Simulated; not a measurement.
# Electron bands of MoSe₂, by element

Four layers of MoSe₂; a = 3.288 Å in the plane. Calculated with the PBE functional and spin–orbit coupling (a plane-wave cutoff of 420 eV and 12 × 12 × 1 k-points). The size of the dots shows how much of each state lies on each element, as shares of the weight projected on atoms.

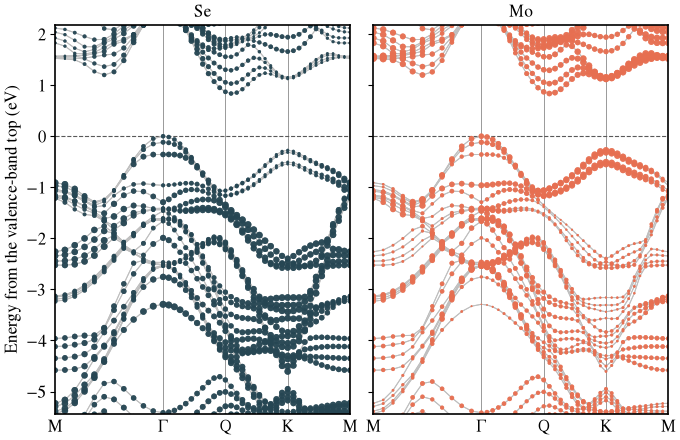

At the valence-band top, at Γ, 61 % of the weight lies on Mo and 39 % on Se. At the conduction-band bottom, between Q and K (about 9 % of the way from Q), 61 % of the weight lies on Mo and 39 % on Se. On the lines shown, the highest filled state is at Γ, the lowest empty one between Q and K (about 9 % of the way from Q). That makes an indirect gap of 0.84 eV. Vertical transitions start at 1.40 eV, at K. Gaps from PBE tend to fall short of measured ones, often by a third or more.

Run time: 13 min on 4 threads of Arm Neoverse V1, shared host (SCF and bands, PBE+D3(BJ), spin-orbit, MoSe2, 12 atoms, k-mesh 12×12×1, cutoff 420 eV).
